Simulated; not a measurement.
# Lattice vibrations of LaIrSi₃ along high-symmetry lines

LaIrSi₃ (space group I4mm, No. 107), a = 4.255 Å and c = 9.814 Å. The plot shows phonons computed with PBEsol from force constants that density-functional perturbation theory gave on 4 × 4 × 4 wavevectors (a plane-wave cutoff of 420 eV and 12 × 12 × 12 k-points), at the computed lattice constants.

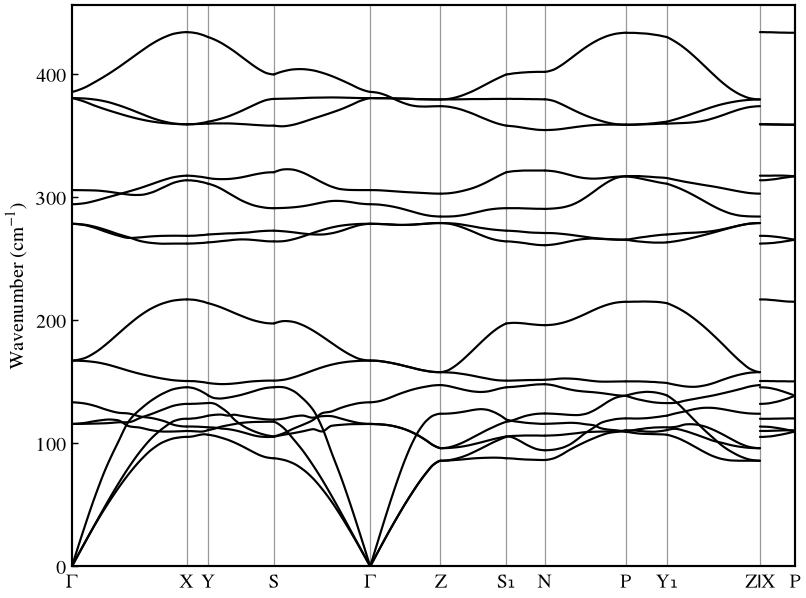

**What is the highest frequency on the path, in cm⁻¹ and in THz?** 434 cm⁻¹, which is 13.02 THz.

**How many atoms does the primitive cell hold, judging by the number of branches?** Five: there are 15 branches, three for each atom.

**What is the widest gap in the spectrum on these lines?** It runs from 217 to 261 cm⁻¹, with eight branches below it.

**Which of the acoustic branches coincide along a line from Γ?** Along Γ–Z, for example, the two lowest branches coincide: they are the transverse acoustic pair, which reaches 85.9 cm⁻¹ at Z.

The run (DFPT phonons, PBEsol, LaSi3Ir, 5 atoms, k-mesh 12×12×12, cutoff 420 eV, q-mesh 4×4×4) took 29 s on 1 × NVIDIA GB200 (shared by up to 2 runs) with 16 threads of Arm Neoverse V2, shared host.
